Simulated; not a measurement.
# MoH₄ (septet): BHLYP, wB97M-V, B2PLYP, RPA-PBE over vertical spin and charge gaps and displaced geometries, def2-SVP

How well do these functionals follow the top wave-function level for MoH₄ (septet) over vertical spin and charge gaps and displaced geometries?

Method: def2-SVP, all electrons in the functionals, frozen cores in the correlation of double hybrids and RPA; program: unnamed code, Gaussian basis.

To be run: BHLYP, wB97M-V, B2PLYP, RPA-PBE, at charge 0, septet; charge 0, quintet; charge 0, nonet; charge 1, sextet; charge 1, octet; displaced geometry v1; displaced geometry v2 (not every functional at every point).

24 further runs of the same task are left out: 5 for a known fault of the program, 10 that didn't finish, 9 set aside as unsound or not needed.

**1. What is computed**

The geometry is a PBE0/def2-TZVP stationary point (not a proven minimum). No spin-orbit coupling is included. Elements past krypton take def2 core potentials.

5 atoms, charge 0, spin multiplicity 7.

Atoms are counted from 1 here; the program's logs count them from 0.

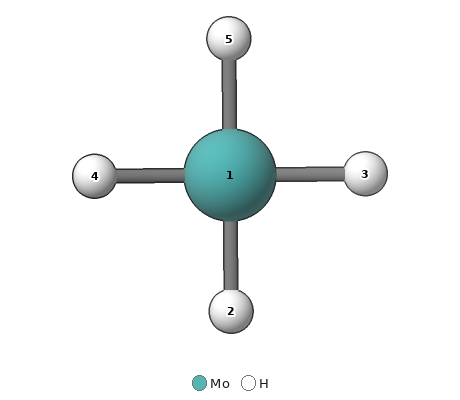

The structure; molybdenum teal, hydrogen white; atoms are numbered from 1 in the order of the file.

No dispersion term is added; wB97M-V holds VV10 nonlocal correlation.

The geometry shown and the zero of energy belong to the point charge 0, septet. The yardstick, UCCSD(T), and other wave-function levels (R restricted, U unrestricted, valence and pair active spaces) come from earlier runs.

**2. BHLYP, charge 0, septet**

Input file in.yaml:

```yaml
crystal:
  periodic: [false, false, false]
  atoms:
    - {symbol: Mo, position_ang: [0.000000, 0.000000, 0.000000]}
    - {symbol: H, position_ang: [0.000000, 1.281000, 1.271300]}
    - {symbol: H, position_ang: [0.000700, -1.271300, 1.281000]}
    - {symbol: H, position_ang: [-0.000700, 1.271300, -1.281000]}
    - {symbol: H, position_ang: [0.000000, -1.281000, -1.271300]}
basis:
  gaussian: {orbitals: def2-SVP}
magnetization: {spin_polarized: true, initial_magnetization: 6}
hamiltonian: {xc: {name: BHLYP}}
```

The run is started by

```bash
$ dft run in.yaml --threads 1 --pin off --events-out ev --progress --plain --max-ram 2393MiB
```

Output, shortened:

```text
Functional definition: BHLYP
  name "BHLYP"
  cite "Becke, J. Chem. Phys. 98, 1372 (1993) doi:10.1063/1.464304"
  cite "Becke, Phys. Rev. A 38, 3098 (1988) doi:10.1103/PhysRevA.38.3098"
  cite "Lee, Yang & Parr, Phys. Rev. B 37, 785 (1988) doi:10.1103/PhysRevB.37.785"
[...]
535 factors; integrals over basis functions are off by at most 1.6e-3 eV
[...]
mean field -1909.66781663 eV, -70.1789978417 hartree, gradient 7.4e-5 eV, S^2 12.029129; 0 other end points of the search recorded, 0 dependent functions left out
reference -1909.66799520 eV, -70.1790044040 hartree; 12, 6 occupied and 39, 45 virtual orbitals, 535 factors
Total energy: -1909.66799520 eV, -70.1790044040 hartree
```

Wall time 1.7 s (1 thread of Arm Neoverse V2, shared host).

From the report: ⟨S²⟩ of the determinant 12.029 (pure septet: 12.00).

**3. BHLYP, charge 0, quintet**

Edit in.yaml of step 2 so:

```diff
@@ -10,3 +10,3 @@
   gaussian: {orbitals: def2-SVP}
-magnetization: {spin_polarized: true, initial_magnetization: 6}
+magnetization: {spin_polarized: true, initial_magnetization: 4}
 hamiltonian: {xc: {name: BHLYP}}
```

Launched as before.

Output, shortened:

```text
Functional definition: BHLYP
  name "BHLYP"
  cite "Becke, J. Chem. Phys. 98, 1372 (1993) doi:10.1063/1.464304"
  cite "Becke, Phys. Rev. A 38, 3098 (1988) doi:10.1103/PhysRevA.38.3098"
  cite "Lee, Yang & Parr, Phys. Rev. B 37, 785 (1988) doi:10.1103/PhysRevB.37.785"
[...]
535 factors; integrals over basis functions are off by at most 1.6e-3 eV
[...]
mean field -1910.33007724 eV, -70.2033354704 hartree, gradient 1.0e-6 eV, S^2 6.024019; 5 other end points of the search recorded, 0 dependent functions left out
reference -1910.33025212 eV, -70.2033418971 hartree; 11, 7 occupied and 40, 44 virtual orbitals, 535 factors
Total energy: -1910.33025212 eV, -70.2033418971 hartree
```

It took 17 s on 1 thread of Arm Neoverse V2, shared host.

From the report: ⟨S²⟩ of the determinant 6.024 (pure quintet: 6.00).

From charge 0, septet: -0.662 eV.

**4. BHLYP, charge 1, sextet**

Edit in.yaml of step 3 so:

```diff
@@ -10,3 +10,4 @@
   gaussian: {orbitals: def2-SVP}
-magnetization: {spin_polarized: true, initial_magnetization: 4}
+total_charge: 1
+magnetization: {spin_polarized: true, initial_magnetization: 5}
 hamiltonian: {xc: {name: BHLYP}}
```

The command is unchanged.

Output, shortened:

```text
Functional definition: BHLYP
  name "BHLYP"
  cite "Becke, J. Chem. Phys. 98, 1372 (1993) doi:10.1063/1.464304"
  cite "Becke, Phys. Rev. A 38, 3098 (1988) doi:10.1103/PhysRevA.38.3098"
  cite "Lee, Yang & Parr, Phys. Rev. B 37, 785 (1988) doi:10.1103/PhysRevB.37.785"
[...]
535 factors; integrals over basis functions are off by at most 1.6e-3 eV
[...]
mean field -1901.54889917 eV, -69.8806331282 hartree, gradient 4.7e-6 eV, S^2 8.806778; 3 other end points of the search recorded, 0 dependent functions left out
reference -1901.54904919 eV, -69.8806386414 hartree; 11, 6 occupied and 40, 45 virtual orbitals, 535 factors
Total energy: -1901.54904919 eV, -69.8806386414 hartree
```

It took 2.9 s on 1 thread of Arm Neoverse V2, shared host.

From the report: ⟨S²⟩ of the determinant 8.807 (pure sextet: 8.75).

From charge 0, septet: +8.119 eV.

**5. BHLYP, displaced geometry v1**

Input file in.yaml:

```yaml
crystal:
  periodic: [false, false, false]
  atoms:
    - {symbol: Mo, position_ang: [0.001083, -0.000039, 0.001657]}
    - {symbol: H, position_ang: [0.000249, 1.264818, 1.261804]}
    - {symbol: H, position_ang: [0.048913, -1.228172, 1.228891]}
    - {symbol: H, position_ang: [-0.055263, 1.251614, -1.303307]}
    - {symbol: H, position_ang: [-0.096948, -1.284507, -1.345096]}
basis:
  gaussian: {orbitals: def2-SVP}
magnetization: {spin_polarized: true, initial_magnetization: 6}
hamiltonian: {xc: {name: BHLYP}}
```

Launched as before.

Output, shortened:

```text
Functional definition: BHLYP
  name "BHLYP"
  cite "Becke, J. Chem. Phys. 98, 1372 (1993) doi:10.1063/1.464304"
  cite "Becke, Phys. Rev. A 38, 3098 (1988) doi:10.1103/PhysRevA.38.3098"
  cite "Lee, Yang & Parr, Phys. Rev. B 37, 785 (1988) doi:10.1103/PhysRevB.37.785"
[...]
537 factors; integrals over basis functions are off by at most 1.2e-3 eV
[...]
mean field -1909.63537607 eV, -70.1778056734 hartree, gradient 4.0e-5 eV, S^2 12.027751; 0 other end points of the search recorded, 0 dependent functions left out
reference -1909.63555503 eV, -70.1778122498 hartree; 12, 6 occupied and 39, 45 virtual orbitals, 537 factors
Total energy: -1909.63555503 eV, -70.1778122498 hartree
```

Wall time 1.8 s (1 thread of Arm Neoverse V2, shared host).

From the report: ⟨S²⟩ of the determinant 12.028 (pure septet: 12.00).

From charge 0, septet: +0.032 eV.

**6. wB97M-V, charge 0, septet**

Input file in.yaml:

```yaml
crystal:
  periodic: [false, false, false]
  atoms:
    - {symbol: Mo, position_ang: [0.000000, 0.000000, 0.000000]}
    - {symbol: H, position_ang: [0.000000, 1.281000, 1.271300]}
    - {symbol: H, position_ang: [0.000700, -1.271300, 1.281000]}
    - {symbol: H, position_ang: [-0.000700, 1.271300, -1.281000]}
    - {symbol: H, position_ang: [0.000000, -1.281000, -1.271300]}
basis:
  gaussian: {orbitals: def2-SVP}
magnetization: {spin_polarized: true, initial_magnetization: 6}
hamiltonian: {xc: {name: wB97M-V}}
output: {forces: true, orbitals: {seedname: orbitals}}
```

Same command.

Output:

```text
Functional definition: wB97M-V
  name "wB97M-V"
  cite "Mardirossian & Head-Gordon, J. Chem. Phys. 144, 214110 (2016) doi:10.1063/1.4952647"
  cite "Becke, J. Chem. Phys. 107, 8554 (1997) doi:10.1063/1.475007"
  cite "Vydrov & Van Voorhis, J. Chem. Phys. 133, 244103 (2010) doi:10.1063/1.3521275"
  # Of w^i u^j: cxij and so on, Table III.
  parameter omega = 0.3/bohr
  parameter cx = 0.15
  parameter cx01 = 1.007
  parameter cx10 = 0.259
  parameter css00 = 0.443
  parameter css04 = -1.437
  parameter css10 = -4.535
  parameter css20 = -3.390
  parameter css43 = 4.278
  parameter cos00 = 1.000
  parameter cos10 = 1.358
  parameter cos20 = 2.924
  parameter cos21 = -8.812
  parameter cos60 = -1.390
  parameter cos61 = 9.142
  parameter b = 6.0
  parameter c = 0.01
  gx(w, u) = 1 - cx + cx01*u + cx10*w
  gss(w, u) = css00 + css04*u^4 + css10*w + css20*w^2 + css43*w^4*u^3
  gos(w, u) = cos00 + cos10*w + (cos20 + cos21*u)*w^2 + (cos60 + cos61*u)*w^6
  exchange = spin_sum(e_x_unif_sr(omega)*gx(b97_w, b97_u_x)) + cx*exact_x_sr(omega) + exact_x_lr(omega)
  correlation = spin_sum(e_c_pw_mod_same_spin*gss(b97_w, b97_u_same))
      + integral(e_c_pw_mod_opposite_spin*gos(b97_w_opposite, b97_u_opposite)) + vv10(b, c)
535 factors; integrals over basis functions are off by at most 1.6e-3 eV
160 factors; integrals over basis functions are off by at most 1.4e-5 eV
mean field evaluation 1: about -1908.2391 eV, gradient 1.3e1 eV
mean field evaluation 2: about -1908.6690 eV, gradient 1.1e1 eV
mean field evaluation 4: about -1909.2974 eV, gradient 7.0e-1 eV
mean field evaluation 8: about -1909.3666 eV, gradient 4.5e-2 eV
mean field evaluation 16: about -1909.3667 eV, gradient 9.4e-5 eV
mean field -1909.36670674 eV, -70.1679322575 hartree, gradient 1.2e-5 eV, S^2 12.015206; 1 other end points of the search recorded, 0 dependent functions left out
the calculation of the forces begins
reference -1909.36677453 eV, -70.1679347488 hartree; 12, 6 occupied and 39, 45 virtual orbitals, 535 factors
Total energy: -1909.36677453 eV, -70.1679347488 hartree
Atom 0 at     0.000000     0.000000     0.000000 Å, force     0.000000     0.000000    -0.000000 eV/Å
Atom 1 at     0.000000     1.281000     1.271300 Å, force    -0.000000    -0.004324    -0.004291 eV/Å
Atom 2 at     0.000700    -1.271300     1.281000 Å, force    -0.000002     0.004292    -0.004325 eV/Å
Atom 3 at    -0.000700     1.271300    -1.281000 Å, force     0.000002    -0.004292     0.004325 eV/Å
Atom 4 at     0.000000    -1.281000    -1.271300 Å, force    -0.000000     0.004324     0.004291 eV/Å
Dipole moment:    -0.000000    -0.000000    -0.000000 e Å
```

Run time: 9.5 s. Hardware: 1 thread of Arm Neoverse V2, shared host.

From the report: ⟨S²⟩ of the determinant 12.015 (pure septet: 12.00).

**7. wB97M-V, charge 0, quintet**

Edit in.yaml of step 6 so:

```diff
@@ -10,3 +10,3 @@
   gaussian: {orbitals: def2-SVP}
-magnetization: {spin_polarized: true, initial_magnetization: 6}
+magnetization: {spin_polarized: true, initial_magnetization: 4}
 hamiltonian: {xc: {name: wB97M-V}}
```

Same command.

Output:

```text
Functional definition: wB97M-V
  name "wB97M-V"
  cite "Mardirossian & Head-Gordon, J. Chem. Phys. 144, 214110 (2016) doi:10.1063/1.4952647"
  cite "Becke, J. Chem. Phys. 107, 8554 (1997) doi:10.1063/1.475007"
  cite "Vydrov & Van Voorhis, J. Chem. Phys. 133, 244103 (2010) doi:10.1063/1.3521275"
  # Of w^i u^j: cxij and so on, Table III.
  parameter omega = 0.3/bohr
  parameter cx = 0.15
  parameter cx01 = 1.007
  parameter cx10 = 0.259
  parameter css00 = 0.443
  parameter css04 = -1.437
  parameter css10 = -4.535
  parameter css20 = -3.390
  parameter css43 = 4.278
  parameter cos00 = 1.000
  parameter cos10 = 1.358
  parameter cos20 = 2.924
  parameter cos21 = -8.812
  parameter cos60 = -1.390
  parameter cos61 = 9.142
  parameter b = 6.0
  parameter c = 0.01
  gx(w, u) = 1 - cx + cx01*u + cx10*w
  gss(w, u) = css00 + css04*u^4 + css10*w + css20*w^2 + css43*w^4*u^3
  gos(w, u) = cos00 + cos10*w + (cos20 + cos21*u)*w^2 + (cos60 + cos61*u)*w^6
  exchange = spin_sum(e_x_unif_sr(omega)*gx(b97_w, b97_u_x)) + cx*exact_x_sr(omega) + exact_x_lr(omega)
  correlation = spin_sum(e_c_pw_mod_same_spin*gss(b97_w, b97_u_same))
      + integral(e_c_pw_mod_opposite_spin*gos(b97_w_opposite, b97_u_opposite)) + vv10(b, c)
535 factors; integrals over basis functions are off by at most 1.6e-3 eV
160 factors; integrals over basis functions are off by at most 1.4e-5 eV
mean field evaluation 1: about -1909.4794 eV, gradient 7.4e0 eV
mean field evaluation 2: about -1909.9392 eV, gradient 2.4e0 eV
mean field evaluation 4: about -1909.9936 eV, gradient 3.4e-1 eV
mean field evaluation 8: about -1910.0490 eV, gradient 3.1e-2 eV
mean field evaluation 16: about -1910.0490 eV, gradient 1.4e-4 eV
mean field evaluation 32: about -1910.0853 eV, gradient 6.9e-1 eV
mean field evaluation 64: about -1910.0533 eV, gradient 3.9e-1 eV
mean field evaluation 96: about -1910.1966 eV, gradient 8.0e-1 eV
mean field -1910.20046738 eV, -70.1985723957 hartree, gradient 3.7e-6 eV, S^2 6.003787; 7 other end points of the search recorded, 0 dependent functions left out
the calculation of the forces begins
reference -1910.20053469 eV, -70.1985748694 hartree; 11, 7 occupied and 40, 44 virtual orbitals, 535 factors
WARN: the results are in doubt because the forces break the atoms' symmetry
Total energy: -1910.20053469 eV, -70.1985748694 hartree
Atom 0 at     0.000000     0.000000     0.000000 Å, force     0.000000     0.000000    -0.000000 eV/Å
Atom 1 at     0.000000     1.281000     1.271300 Å, force    -0.000241     0.388184    -0.490650 eV/Å
Atom 2 at     0.000700    -1.271300     1.281000 Å, force    -0.000027    -0.391901    -0.487687 eV/Å
Atom 3 at    -0.000700     1.271300    -1.281000 Å, force     0.000027     0.391901     0.487687 eV/Å
Atom 4 at     0.000000    -1.281000    -1.271300 Å, force     0.000241    -0.388184     0.490650 eV/Å
Dipole moment:    -0.000000     0.000000     0.000000 e Å
In doubt: the forces break the atoms' symmetry
```

Run time: 60 s. Hardware: 1 thread of Arm Neoverse V2, shared host; peak memory 0.26 GiB.

From the report: ⟨S²⟩ of the determinant 6.004 (pure quintet: 6.00). The program marks this result as in doubt; its last lines say why.

From charge 0, septet: -0.834 eV.

**8. wB97M-V, charge 0, nonet**

Edit in.yaml of step 7 so:

```diff
@@ -10,3 +10,3 @@
   gaussian: {orbitals: def2-SVP}
-magnetization: {spin_polarized: true, initial_magnetization: 4}
+magnetization: {spin_polarized: true, initial_magnetization: 8}
 hamiltonian: {xc: {name: wB97M-V}}
```

Launched as before.

Output:

```text
Functional definition: wB97M-V
  name "wB97M-V"
  cite "Mardirossian & Head-Gordon, J. Chem. Phys. 144, 214110 (2016) doi:10.1063/1.4952647"
  cite "Becke, J. Chem. Phys. 107, 8554 (1997) doi:10.1063/1.475007"
  cite "Vydrov & Van Voorhis, J. Chem. Phys. 133, 244103 (2010) doi:10.1063/1.3521275"
  # Of w^i u^j: cxij and so on, Table III.
  parameter omega = 0.3/bohr
  parameter cx = 0.15
  parameter cx01 = 1.007
  parameter cx10 = 0.259
  parameter css00 = 0.443
  parameter css04 = -1.437
  parameter css10 = -4.535
  parameter css20 = -3.390
  parameter css43 = 4.278
  parameter cos00 = 1.000
  parameter cos10 = 1.358
  parameter cos20 = 2.924
  parameter cos21 = -8.812
  parameter cos60 = -1.390
  parameter cos61 = 9.142
  parameter b = 6.0
  parameter c = 0.01
  gx(w, u) = 1 - cx + cx01*u + cx10*w
  gss(w, u) = css00 + css04*u^4 + css10*w + css20*w^2 + css43*w^4*u^3
  gos(w, u) = cos00 + cos10*w + (cos20 + cos21*u)*w^2 + (cos60 + cos61*u)*w^6
  exchange = spin_sum(e_x_unif_sr(omega)*gx(b97_w, b97_u_x)) + cx*exact_x_sr(omega) + exact_x_lr(omega)
  correlation = spin_sum(e_c_pw_mod_same_spin*gss(b97_w, b97_u_same))
      + integral(e_c_pw_mod_opposite_spin*gos(b97_w_opposite, b97_u_opposite)) + vv10(b, c)
535 factors; integrals over basis functions are off by at most 1.6e-3 eV
160 factors; integrals over basis functions are off by at most 1.4e-5 eV
mean field evaluation 1: about -1901.7438 eV, gradient 1.3e1 eV
mean field evaluation 2: about -1902.4933 eV, gradient 8.6e0 eV
mean field evaluation 4: about -1902.8969 eV, gradient 6.2e-1 eV
mean field evaluation 8: about -1902.9736 eV, gradient 2.7e-2 eV
mean field evaluation 16: about -1902.9737 eV, gradient 2.0e-4 eV
mean field evaluation 32: about -1903.6288 eV, gradient 1.7e-1 eV
mean field evaluation 64: about -1903.6201 eV, gradient 4.4e-1 eV
mean field -1903.63224868 eV, -69.9571948108 hartree, gradient 2.7e-6 eV, S^2 20.007563; 5 other end points of the search recorded, 0 dependent functions left out
the calculation of the forces begins
reference -1903.63230121 eV, -69.9571967412 hartree; 13, 5 occupied and 38, 46 virtual orbitals, 535 factors
Total energy: -1903.63230121 eV, -69.9571967412 hartree
Atom 0 at     0.000000     0.000000     0.000000 Å, force    -0.000000    -0.000000     0.000000 eV/Å
Atom 1 at     0.000000     1.281000     1.271300 Å, force     0.000000     0.824350     0.818108 eV/Å
Atom 2 at     0.000700    -1.271300     1.281000 Å, force     0.000450    -0.818105     0.824347 eV/Å
Atom 3 at    -0.000700     1.271300    -1.281000 Å, force    -0.000450     0.818105    -0.824347 eV/Å
Atom 4 at     0.000000    -1.281000    -1.271300 Å, force    -0.000000    -0.824350    -0.818108 eV/Å
Dipole moment:     0.000000    -0.000000    -0.000000 e Å
```

It took 29 s on 1 thread of Arm Neoverse V2, shared host; peak memory 0.25 GiB.

From the report: ⟨S²⟩ of the determinant 20.008 (pure nonet: 20.00).

From charge 0, septet: +5.734 eV.

**9. wB97M-V, charge 1, sextet**

Edit in.yaml of step 8 so:

```diff
@@ -10,4 +10,5 @@
   gaussian: {orbitals: def2-SVP}
-magnetization: {spin_polarized: true, initial_magnetization: 8}
+total_charge: 1
+magnetization: {spin_polarized: true, initial_magnetization: 5}
 hamiltonian: {xc: {name: wB97M-V}}
-output: {forces: true, orbitals: {seedname: orbitals}}
+output: {orbitals: {seedname: orbitals}}
```

Launched as before.

Output, shortened:

```text
Functional definition: wB97M-V
  name "wB97M-V"
  cite "Mardirossian & Head-Gordon, J. Chem. Phys. 144, 214110 (2016) doi:10.1063/1.4952647"
  cite "Becke, J. Chem. Phys. 107, 8554 (1997) doi:10.1063/1.475007"
  cite "Vydrov & Van Voorhis, J. Chem. Phys. 133, 244103 (2010) doi:10.1063/1.3521275"
  # Of w^i u^j: cxij and so on, Table III.
[...]
  gx(w, u) = 1 - cx + cx01*u + cx10*w
[...]
      + integral(e_c_pw_mod_opposite_spin*gos(b97_w_opposite, b97_u_opposite)) + vv10(b, c)
553 factors; their error is unknown
160 factors; integrals over basis functions are off by at most 1.4e-5 eV
[...]
mean field -1901.07390139 eV, -69.8631772818 hartree, gradient 1.9e-5 eV, S^2 8.774112; 3 other end points of the search recorded, 0 dependent functions left out
reference -1901.07395998 eV, -69.8631794352 hartree; 11, 6 occupied and 40, 45 virtual orbitals, 553 factors
Total energy: -1901.07395998 eV, -69.8631794352 hartree
```

Wall time 19 s (1 thread of Arm Neoverse V2, shared host); peak memory 0.26 GiB.

From the report: ⟨S²⟩ of the determinant 8.774 (pure sextet: 8.75).

From charge 0, septet: +8.293 eV.

(Continued in part 2 of 3.)
